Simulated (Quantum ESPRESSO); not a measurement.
# TePb (Fm-3m): potentials for phonons, part 2 of 3

Wanted: the same phonon run on TePb (Fm-3m) at several levels.

Quantum ESPRESSO 7.5; DFT LDA, scalar-relativistic, plane waves, GBRV ultrasoft pseudopotentials.

So far. Step 2 (A first look): A gap of 0.62 eV opens on this mesh, so the crystal is taken as an insulator; the start stands at -1.8 GPa. Step 4 (Self-consistent run for the response): The cell stands at 0.02 GPa, close enough for phonons. The relaxed cell has a = 6.374 Å (conventional setting).

**5. Zone-centre response**

At q = 0 one unit cell holds all displacements; symmetry groups them into irreducible representations that are solved one by one. The response to a field gives ε∞ and the Born charges, which polar modes need.

ph.in

```
phonons
&inputph
   prefix = 'x'
   outdir = './tmp'
   fildyn = 'g.dyn'
   tr2_ph = 1.0d-18
   epsil = .true.
/
0.000000000000 0.000000000000 0.000000000000
```

On the command line:

```bash
> OMP_NUM_THREADS=1 mpirun -n 4 ph.x -nk 4 -in ph.in > ph.out
```

The program printed:

```text
[banners, grids, parts of the stress and lines that vanish by symmetry left out]
[banner, memory and clock lines left out]
Program PHONON v.7.5

     ./tmp/x.save/

     IMPORTANT: XC functional enforced from input :
     Exchange-correlation= PZ
                           (   1   1   0   0   0   0   0)
     Any further DFT definition will be discarded
     Please, verify this is what you really want

     G-vector sticks info

     Check: negative core charge=   -0.000002

     negative rho (up, down):  1.605E-02 0.000E+00
     Reading collected, re-writing distributed wavefunctions in ./tmp/

     Number and degeneracy of irreps per q-point
       N         xq(1)         xq(2)         xq(3)   N irreps
       1   0.000000000   0.000000000   0.000000000       2
        3   3

     Calculation of q =    0.0000000   0.0000000   0.0000000

     phonons

     bravais-lattice index     =            0
     lattice parameter (alat)  =       8.5170  a.u.
     unit-cell volume          =     436.8654 (a.u.)^3
     number of atoms/cell      =            2
     number of atomic types    =            2
     kinetic-energy cut-off    =      40.0000  Ry
     charge density cut-off    =     240.0000  Ry
     convergence threshold     =      1.0E-18
     beta                      =       0.7000
     number of iterations used =            4
     Exchange-correlation= PZ
                           (   1   1   0   0   0   0   0)

     celldm(1)=    8.51702  celldm(2)=    0.00000  celldm(3)=    0.00000
     celldm(4)=    0.00000  celldm(5)=    0.00000  celldm(6)=    0.00000

     crystal axes: (cart. coord. in units of alat)
               a(1) = (  0.0000  0.7071  0.7071 )
               a(2) = (  0.7071  0.0000  0.7071 )
               a(3) = (  0.7071  0.7071  0.0000 )

     reciprocal axes: (cart. coord. in units 2 pi/alat)
               b(1) = ( -0.7071  0.7071  0.7071 )
               b(2) = (  0.7071 -0.7071  0.7071 )
               b(3) = (  0.7071  0.7071 -0.7071 )

     Atoms inside the unit cell:

     Cartesian axes

     site n.  atom      mass           positions (alat units)
        1  Te    127.6000   tau(    1) = (    0.70711    0.70711    0.70711  )
        2  Pb    207.2000   tau(    2) = (    0.00000    0.00000    0.00000  )

     Computing dynamical matrix for
                    q = (   0.0000000   0.0000000   0.0000000 )

     49 Sym.Ops. (with q -> -q+G )

     G cutoff =  440.9878  (  27317 G-vectors)     FFT grid: ( 45, 45, 45)
     G cutoff =  293.9919  (  15009 G-vectors)  smooth grid: ( 36, 36, 36)
     number of k points=    16
                       cart. coord. in units 2pi/alat
        k(    1) = (   0.0000000   0.0000000   0.0000000), wk =   0.0092593
        k(    2) = (   0.1178511   0.1178511  -0.1178511), wk =   0.0740741
        k(    3) = (   0.2357023   0.2357023  -0.2357023), wk =   0.0740741
        [... further k-points left out ...]

     PseudoPot. # 1 for Te read from file:
     ./pseudo/Te.upf
     Pseudo is Ultrasoft + core correction, Zval =  6.0
     Using radial grid of  891 points,  5 beta functions with:
                l(1) =   0
                l(2) =   0
                l(3) =   1
                l(4) =   1
                l(5) =   2
     Q(r) pseudized with  6 coefficients,  rinner =    1.800   1.800   1.800
                                                       1.800   1.800

     PseudoPot. # 2 for Pb read from file:
     ./pseudo/Pb.upf
     Pseudo is Ultrasoft + core correction, Zval = 14.0
     Using radial grid of  899 points,  6 beta functions with:
                l(1) =   0
                l(2) =   0
                l(3) =   1
                l(4) =   1
                l(5) =   2
                l(6) =   2
     Q(r) pseudized with  6 coefficients,  rinner =    1.000   1.000   1.000
                                                       1.000   1.000

     Mode symmetry, O_h (m-3m)  point group:

     Electric field:
     Dielectric constant
     Born effective charges as d Force / d E

     Atomic displacements:
     There are    2 irreducible representations

     Representation     1      3 modes -  To be done

     Representation     2      3 modes -  To be done

     Alpha used in Ewald sum =   2.3000

     negative rho (up, down):  1.605E-02 0.000E+00

     Electric Fields Calculation

      iter #   1   av.it.:   7.7
      thresh= 1.000E-02 alpha_mix =  0.700 |ddv_scf|^2 =  3.543E-07

      iter #   2   av.it.:  15.3
      thresh= 5.952E-05 alpha_mix =  0.700 |ddv_scf|^2 =  5.795E-08

      iter #   3   av.it.:  15.2
      thresh= 2.407E-05 alpha_mix =  0.700 |ddv_scf|^2 =  2.911E-09

      iter #   4   av.it.:  15.1
      thresh= 5.395E-06 alpha_mix =  0.700 |ddv_scf|^2 =  7.581E-11

      iter #   5   av.it.:  15.2
      thresh= 8.707E-07 alpha_mix =  0.700 |ddv_scf|^2 =  6.146E-13

      iter #   6   av.it.:  14.8
      thresh= 7.839E-08 alpha_mix =  0.700 |ddv_scf|^2 =  1.443E-15

      iter #   7   av.it.:  15.6
      thresh= 3.798E-09 alpha_mix =  0.700 |ddv_scf|^2 =  5.088E-17

      iter #   8   av.it.:  15.9
      thresh= 7.133E-10 alpha_mix =  0.700 |ddv_scf|^2 =  2.607E-19

     End of electric fields calculation

          Dielectric constant in cartesian axis

          (      39.406420910       0.000000000       0.000000000 )
          (       0.000000000      39.406420910       0.000000000 )
          (       0.000000000       0.000000000      39.406420910 )

          Effective charges (d Force / dE) in cartesian axis without acoustic sum rule applied (asr)

           atom    1  Te    Mean Z*:       -5.72971
      Ex  (       -5.72971        0.00000        0.00000 )
      Ey  (        0.00000       -5.72971        0.00000 )
      Ez  (        0.00000        0.00000       -5.72971 )
           atom    2  Pb    Mean Z*:        5.66095
      Ex  (        5.66095       -0.00000        0.00000 )
      Ey  (       -0.00000        5.66095        0.00000 )
      Ez  (       -0.00000        0.00000        5.66095 )

          Effective charges Sum: Mean:       -0.06876
             -0.06876        0.00000        0.00000
              0.00000       -0.06876        0.00000
              0.00000        0.00000       -0.06876

          Effective charges (d Force / dE) in cartesian axis with asr applied:
           atom    1  Te    Mean Z*:       -5.69533
      E*x (       -5.69533        0.00000        0.00000 )
      E*y (        0.00000       -5.69533       -0.00000 )
      E*z (        0.00000       -0.00000       -5.69533 )
           atom    2  Pb    Mean Z*:        5.69533
      E*x (        5.69533       -0.00000       -0.00000 )
      E*y (       -0.00000        5.69533        0.00000 )
      E*z (       -0.00000        0.00000        5.69533 )

     Representation #   1 modes #   1   2   3

     Self-consistent Calculation

      iter #   1   av.it.:   8.1
      thresh= 1.000E-02 alpha_mix =  0.700 |ddv_scf|^2 =  1.587E-06

      iter #   2   av.it.:  16.0
      thresh= 1.260E-04 alpha_mix =  0.700 |ddv_scf|^2 =  6.197E-07

      iter #   3   av.it.:  15.3
      thresh= 7.872E-05 alpha_mix =  0.700 |ddv_scf|^2 =  3.992E-10

      iter #   4   av.it.:  16.4
      thresh= 1.998E-06 alpha_mix =  0.700 |ddv_scf|^2 =  2.068E-11

      iter #   5   av.it.:  16.4
      thresh= 4.547E-07 alpha_mix =  0.700 |ddv_scf|^2 =  7.848E-13

      iter #   6   av.it.:  15.7
      thresh= 8.859E-08 alpha_mix =  0.700 |ddv_scf|^2 =  1.368E-15

[...]
End of self-consistent calculation

     Convergence has been achieved

     Representation #   2 modes #   4   5   6

     Self-consistent Calculation

[...]
iter #   2   av.it.:  15.5
      thresh= 1.715E-05 alpha_mix =  0.700 |ddv_scf|^2 =  5.027E-09

      iter #   3   av.it.:  16.0
      thresh= 7.090E-06 alpha_mix =  0.700 |ddv_scf|^2 =  2.653E-10

      iter #   4   av.it.:  16.3
      thresh= 1.629E-06 alpha_mix =  0.700 |ddv_scf|^2 =  8.787E-12

      iter #   5   av.it.:  16.4
      thresh= 2.964E-07 alpha_mix =  0.700 |ddv_scf|^2 =  3.952E-14

      iter #   6   av.it.:  15.9
      thresh= 1.988E-08 alpha_mix =  0.700 |ddv_scf|^2 =  6.843E-16

      iter #   7   av.it.:  16.2
      thresh= 2.616E-09 alpha_mix =  0.700 |ddv_scf|^2 =  8.971E-18

      iter #   8   av.it.:  16.6
      thresh= 2.995E-10 alpha_mix =  0.700 |ddv_scf|^2 =  8.469E-20

     End of self-consistent calculation

     Convergence has been achieved

     Number of q in the star =    1
     List of q in the star:
          1   0.000000000   0.000000000   0.000000000

          Dielectric constant in cartesian axis

          (      39.406420910       0.000000000       0.000000000 )
          (       0.000000000      39.406420910       0.000000000 )
          (       0.000000000       0.000000000      39.406420910 )

          Effective charges (d Force / dE) in cartesian axis without acoustic sum rule applied (asr)

           atom    1  Te    Mean Z*:       -5.72971
      Ex  (       -5.72971        0.00000        0.00000 )
      Ey  (        0.00000       -5.72971        0.00000 )
      Ez  (        0.00000        0.00000       -5.72971 )
           atom    2  Pb    Mean Z*:        5.66095
      Ex  (        5.66095       -0.00000        0.00000 )
      Ey  (       -0.00000        5.66095        0.00000 )
      Ez  (       -0.00000        0.00000        5.66095 )

          Effective charges Sum: Mean:       -0.06876
             -0.06876        0.00000        0.00000
              0.00000       -0.06876        0.00000
              0.00000        0.00000       -0.06876

          Effective charges (d Force / dE) in cartesian axis with asr applied:
           atom    1  Te    Mean Z*:       -5.69533
      E*x (       -5.69533        0.00000        0.00000 )
      E*y (        0.00000       -5.69533       -0.00000 )
      E*z (        0.00000       -0.00000       -5.69533 )
           atom    2  Pb    Mean Z*:        5.69533
      E*x (        5.69533       -0.00000       -0.00000 )
      E*y (       -0.00000        5.69533        0.00000 )
      E*z (       -0.00000        0.00000        5.69533 )

     Diagonalizing the dynamical matrix

     q = (    0.000000000   0.000000000   0.000000000 )

 **************************************************************************
     freq (    1) =      -0.141928 [THz] =      -4.734224 [cm-1]
     freq (    2) =      -0.141928 [THz] =      -4.734224 [cm-1]
     freq (    3) =      -0.141928 [THz] =      -4.734224 [cm-1]
     freq (    4) =       0.987893 [THz] =      32.952578 [cm-1]
     freq (    5) =       0.987893 [THz] =      32.952578 [cm-1]
     freq (    6) =       0.987893 [THz] =      32.952578 [cm-1]
 **************************************************************************

     Mode symmetry, O_h (m-3m)  point group:

     freq (   1-   3) =         -4.7  [cm-1]   --> T_1u G_15  G_4- I
     freq (   4-   6) =         33.0  [cm-1]   --> T_1u G_15  G_4- I
```

It took 75 s on 4 MPI ranks of Arm Neoverse V1, shared host; 5 min of CPU time.

This step gave:

```yaml
miss_of_the_charge_sum_rule: 0.06876 e
largest_acoustic_frequency_at_the_zone_centre_before_the_sum_rule: -4.73 cm⁻¹
highest_optical_zone_centre_mode_no_lo_to_term: 32.95 cm⁻¹
lowest_optical_zone_centre_mode: 32.95 cm⁻¹
mean_high_frequency_dielectric_constant: 39.41
largest_born_charge_in_size_third_of_the_trace: 5.730 e
```

Born charge (rows field, columns displacement), before the sum rule (e), principal values of the symmetric part by kind of site:

```csv
atom,atoms with these values,low,middle,high,mean
Te1,1,-5.73,-5.73,-5.73,-5.73
Pb2,1,5.66,5.66,5.66,5.66
```

In full for Pb2:

```
5.66 0.00 0.00
0.00 5.66 0.00
0.00 0.00 5.66
```

High-frequency dielectric tensor:

```
39.41  0.00  0.00
 0.00 39.41  0.00
 0.00  0.00 39.41
```

The acoustic modes at Γ come out as far as 4.7 cm⁻¹ from zero, where they should vanish, a small numerical error; the Born charges miss their sum rule by 0.069 e, too much: mesh or cutoff is short for the field response.

**6. Zone-centre analysis**

A rigid shift of the crystal must cost nothing, but grids and finite bases break this; the acoustic sum rule is imposed before the matrix is diagonalised again. With Born charges the intensities follow, and the static dielectric tensor.

dynmat.in

```
&input
   fildyn = 'g.dyn'
   asr = 'simple'
   fileig = 'dynmat.eig'
   lperm = .true.
/
```

On the command line:

```bash
> dynmat.x -in dynmat.in > dynmat.out
```

The program printed:

```text
[banner, memory and clock lines left out]
Program DYNMAT v.7.5

     Reading Dynamical Matrix from file g.dyn
     ...Force constants read
     ...epsilon and Z* read
     A direction for q was not specified:TO-LO splitting will be absent

     Polarizability (A^3 units)
     multiply by 0.072453 for Clausius-Mossotti correction
       197.854072    0.000000    0.000000
         0.000000  197.854072    0.000000
         0.000000    0.000000  197.854072

     IR activities are in (D/A)^2/amu units

# mode   [cm-1]    [THz]      IR
    1     -0.00   -0.0000    0.0000
    2      0.00    0.0000    0.0000
    3      0.00    0.0000    0.0000
    4     33.27    0.9975    9.4766
    5     33.27    0.9975    9.4766
    6     33.27    0.9975    9.4766

Electronic dielectric permittivity tensor (relative, adimensional)
        39.406421    0.000000    0.000000
         0.000000   39.406421    0.000000
         0.000000    0.000000   39.406421

 ... with zone-center polar mode contributions
       321.432923    0.000000    0.000000
         0.000000  321.432923   -0.000000
         0.000000   -0.000000  321.432923
```

Run time: 0.45 s. Hardware: 1 thread.

Numbers from this step:

- highest optical zone-centre mode (no LO-TO term): 33.27 cm⁻¹
- lowest optical zone-centre mode: 33.27 cm⁻¹
- mean static dielectric constant: 321.4

Unit eigenvectors of the mass-weighted matrix after the sum rule; no LO-TO term. The modes at Γ (shares of kinetic energy by element, %):

```
mode  frequency (cm⁻¹)  symmetry  Te %  Pb %
   1               0.0  acoustic    38    62
   2               0.0  acoustic    38    62
   3               0.0  acoustic    38    62
   4              33.3       T1u    62    38
   5              33.3       T1u    62    38
   6              33.3       T1u    62    38
```

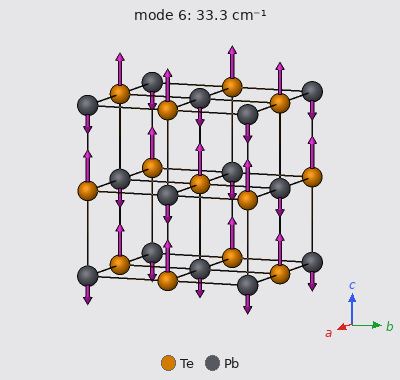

Displacement patterns of mode 6 at Γ; arrows are exaggerated. Some periodic images of atoms are drawn too.

Degenerate modes summed, no LO-TO term. Lines of the infrared spectrum (strongest = 100):

```csv
position (cm⁻¹),lines merged,label,"IR intensity, relative"
33,3,T1u,100
```

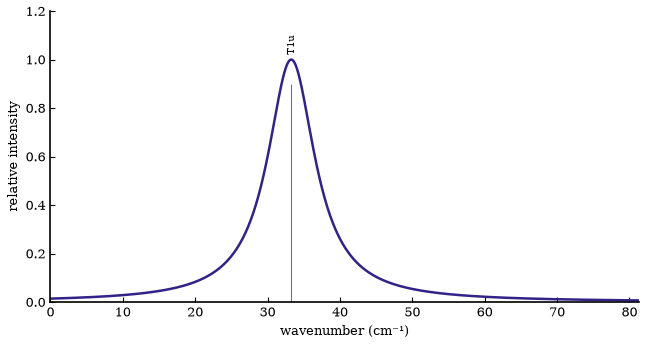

The infrared spectrum, broadened with Lorentzians of width 8 cm⁻¹; bars mark the lines.

Static dielectric tensor (ions relaxed, fixed cell):

```
321.4   0.0   0.0
  0.0 321.4   0.0
  0.0   0.0 321.4
```

The rule also moves an optical mode by 0.3 cm⁻¹.

**7. The LO-TO splitting (1 0 0)**

A longitudinal polar mode sets up a macroscopic field that stiffens it; the term hangs on the direction from which q goes to zero.

dynmat.in

```
&input
   fildyn = 'g.dyn'
   asr = 'simple'
   fileig = 'dynmat.eig'
   q(1) = 1.0
   q(2) = 0.0
   q(3) = 0.0
/
```

On the command line:

```bash
> dynmat.x -in dynmat.in > dynmat.out
```

The program printed:

```text
[banner, memory and clock lines left out]
Program DYNMAT v.7.5

     Reading Dynamical Matrix from file g.dyn
     ...Force constants read
     ...epsilon and Z* read

     Polarizability (A^3 units)
     multiply by 0.072453 for Clausius-Mossotti correction
       197.854072    0.000000    0.000000
         0.000000  197.854072    0.000000
         0.000000    0.000000  197.854072

     IR activities are in (D/A)^2/amu units

# mode   [cm-1]    [THz]      IR
    1     -0.00   -0.0000    0.0000
    2     -0.00   -0.0000    0.0000
    3      0.00    0.0000    0.0000
    4     33.27    0.9975    9.4766
    5     33.27    0.9975    9.4766
    6     95.03    2.8488    9.4766
```

The job ended after 0.45 s (1 thread).

This step gave:

```
highest mode moved by the LO-TO term : 95.03 cm⁻¹
```

Zone-centre frequencies as printed; negative means imaginary. Modes:

| mode | frequency (cm⁻¹) |
| --- | --- |
| 1 | 0 |
| 2 | 0 |
| 3 | 0 |
| 4 | 33.27 |
| 5 | 33.27 |
| 6 | 95.03 |

The field moves one mode, from 33 to 95 cm⁻¹; the others stay.

**8. Relaxation, LDA, JTH PAW**

Each level has its own equilibrium cell, and frequencies belong to that cell.

The potential files change with the level, under the same file names as before.

This step: DFT LDA, scalar-relativistic, plane waves, JTH PAW pseudopotentials (Quantum ESPRESSO 7.5).

relax.in

```
&control
   calculation = 'vc-relax'
   prefix = 'x'
   outdir = './tmp'
   pseudo_dir = './pseudo'
   tprnfor = .true.
   tstress = .true.
   forc_conv_thr = 2.0d-05
   etot_conv_thr = 1.0d-07
   nstep = 40
/
&system
   ibrav = 0
   nat = 2
   ntyp = 2
   ecutwfc = 48
   ecutrho = 240.0
   occupations = 'fixed'
   nbnd = 12
/
&electrons
   conv_thr = 1.0d-11
   mixing_beta = 0.7
   electron_maxstep = 100
/
&ions
/
&cell
   press_conv_thr = 0.2
/
ATOMIC_SPECIES
 Te    127.6000  Te.upf
 Pb    207.2000  Pb.upf
CELL_PARAMETERS angstrom
     0.000000000    3.186938433    3.186938433
     3.186938433    0.000000000    3.186938433
     3.186938433    3.186938433    0.000000000
ATOMIC_POSITIONS crystal
 Te     0.500000000   0.500000000   0.500000000
 Pb     0.000000000   0.000000000   0.000000000
K_POINTS automatic
 8 8 8 0 0 0
```

On the command line:

```bash
> OMP_NUM_THREADS=1 mpirun -n 4 pw.x -nk 4 -in relax.in > relax.out
```

The program printed:

```text
[banners, grids, parts of the stress and lines that vanish by symmetry left out]
[banner, memory and clock lines left out]
Program PWSCF v.7.5

[...]
kinetic-energy cutoff     =      48.0000  Ry
     charge density cutoff     =     240.0000  Ry
     scf convergence threshold =      1.0E-11
[...]
energy convergence thresh.=      1.0E-07
     force convergence thresh. =      2.0E-05
     press convergence thresh. =      2.0E-01
     Exchange-correlation= SLA PW NOGX NOGC
                           (   1   4   0   0   0   0   0)
[...]
48 Sym. Ops., with inversion, found
[...]
number of k points=    29
[...]
End of self-consistent calculation
[...]
highest occupied, lowest unoccupied level (ev):     7.3681    7.9064
!    total energy              =   -1199.55511458 Ry
[...]
convergence has been achieved in  16 iterations
[...]
press convergence thresh. =      2.0E-01
     Exchange-correlation= SLA PW NOGX NOGC
                           (   1   4   0   0   0   0   0)
[...]
48 Sym. Ops., with inversion, found
[...]
number of k points=    29
[...]
c_bands:  1 eigenvalues not converged
     c_bands:  1 eigenvalues not converged
     c_bands:  1 eigenvalues not converged
     c_bands:  1 eigenvalues not converged
[...]
End of self-consistent calculation
[...]
highest occupied, lowest unoccupied level (ev):     7.3643    7.9031
!    total energy              =   -1199.55511670 Ry
[...]
convergence has been achieved in  17 iterations
[...]
atom    1 type  1   force =    -0.00000000    0.00000000   -0.00000000
     atom    2 type  2   force =     0.00000000    0.00000000    0.00000000
     Total force =     0.000000     Total SCF correction =     0.000000
[...]
total   stress  (Ry/bohr**3)                   (kbar)     P=        0.12
[...]
XML data file, charge density, pseudopotentials, collected wavefunctions
```

It took 34 s on 4 MPI ranks; 2.3 min of CPU time.

Little changed from the start: no atom moved by 0.005 Å and no cell edge by 0.1 %.

This step gave:

* volume per atom: 32.38 Å³
* pressure: 0.01200 GPa
* gap on the k-mesh: 0.5388 eV

**9. Self-consistent run for the response, LDA, JTH PAW**

scf.in

```
&control
   calculation = 'scf'
   prefix = 'x'
   outdir = './tmp'
   pseudo_dir = './pseudo'
   tprnfor = .true.
   tstress = .true.
/
&system
   ibrav = 0
   nat = 2
   ntyp = 2
   ecutwfc = 40.0
   ecutrho = 200.0
   occupations = 'fixed'
   nbnd = 12
/
&electrons
   conv_thr = 1.0d-12
   mixing_beta = 0.7
   electron_maxstep = 100
/
ATOMIC_SPECIES
 Te    127.6000  Te.upf
 Pb    207.2000  Pb.upf
CELL_PARAMETERS angstrom
     0.000000000    3.187203891    3.187203891
     3.187203891    0.000000000    3.187203891
     3.187203891    3.187203891    0.000000000
ATOMIC_POSITIONS crystal
 Te     0.500000000   0.500000000   0.500000000
 Pb     0.000000000   0.000000000   0.000000000
K_POINTS automatic
 6 6 6 0 0 0
```

On the command line:

```bash
> OMP_NUM_THREADS=1 mpirun -n 4 pw.x -nk 4 -in scf.in > scf.out
```

The program printed:

```text
[banners, grids, parts of the stress and lines that vanish by symmetry left out]
[banner, memory and clock lines left out]
Program PWSCF v.7.5

[...]
kinetic-energy cutoff     =      40.0000  Ry
     charge density cutoff     =     200.0000  Ry
     scf convergence threshold =      1.0E-12
[...]
Exchange-correlation= SLA PW NOGX NOGC
                           (   1   4   0   0   0   0   0)
[...]
48 Sym. Ops., with inversion, found
[...]
number of k points=    16
[...]
End of self-consistent calculation
[...]
highest occupied, lowest unoccupied level (ev):     7.3642    7.9028
!    total energy              =   -1199.55466729 Ry
[...]
convergence has been achieved in  19 iterations
[...]
atom    1 type  1   force =    -0.00000000    0.00000000    0.00000000
     atom    2 type  2   force =     0.00000000    0.00000000    0.00000000
     Total force =     0.000000     Total SCF correction =     0.000000
[...]
total   stress  (Ry/bohr**3)                   (kbar)     P=       -0.99
[...]
XML data file, charge density, pseudopotentials, collected wavefunctions
```

Elapsed: 6 s, on 4 MPI ranks.

Numbers from this step:

```
pressure          : -0.09900 GPa
gap on the k-mesh : 0.5386 eV
```

(Part 2 of 3 ends here.)

[Host names and launcher messages were left out of these logs when they were recorded.]

[Logs are printed without paths, hosts, clocks, repeated set-up lines and the standing remarks that a program may print on its own settings, such as how far it seeks lower states.]

[Hosts, paths, dates, database ids (printed as entryN), source tags and the programs' standing remarks are cut or masked in the printed files.]
